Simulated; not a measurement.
# Optical absorption of Cs₂CdCl₄ by PBE, LDA and r²SCAN

Cs₂CdCl₄, tetragonal, space group I4/mmm (No. 139), a = 5.260 Å and c = 16.880 Å. The same cell was run with PBE, LDA and r²SCAN on 6 × 6 × 6 k-points, from independent transitions between the bands. The plot shows ε₂ for a field across the optic axis.

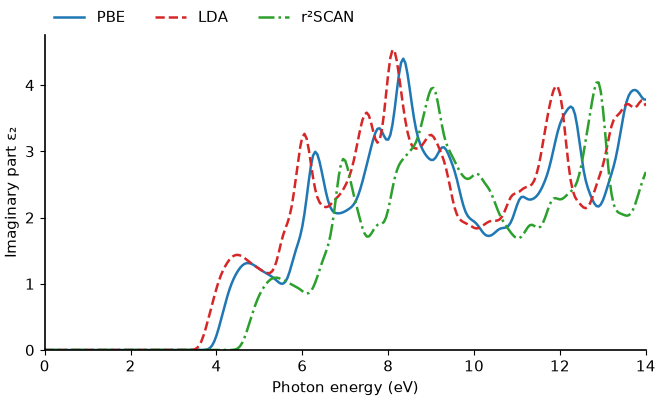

| functional | smallest vertical gap (eV) | ε∞, field across the optic axis |
| --- | --- | --- |
| PBE | 3.97 | 3.19 |
| LDA | 3.68 | 3.36 |
| r²SCAN | 4.62 | 2.95 |

r²SCAN opens the widest vertical gap, 4.62 eV, 0.94 eV more than LDA, and has the lowest ε∞. Moved up by 0.95 eV, the curve of LDA stays within 14 % of the tallest peak from that of r²SCAN. Small bumps can be left over from the k-mesh. The attraction between electron and hole is left out; it would move strength to lower energies. Local fields are left out. With PBE the smallest gap of all, 3.39 eV on the mesh, is indirect; the weak absorption that sets in there needs phonons and is missing here. All of these functionals as a rule give too small a gap.

Values given without a source come from calculations.

What the underlying runs cost (SCF and optical response, Cs2CdCl4, 7 atoms, k-mesh 6×6×6, dense mesh 6×6×6), all on 4 threads of Intel Xeon Platinum 8488C (Sapphire Rapids), shared host:

| level | cutoff | wall time |
| --- | --- | --- |
| PBE | 420 eV | 60 s |
| LDA | 420 eV | 60 s |
| r2SCAN | 500 eV | 1.7 min |
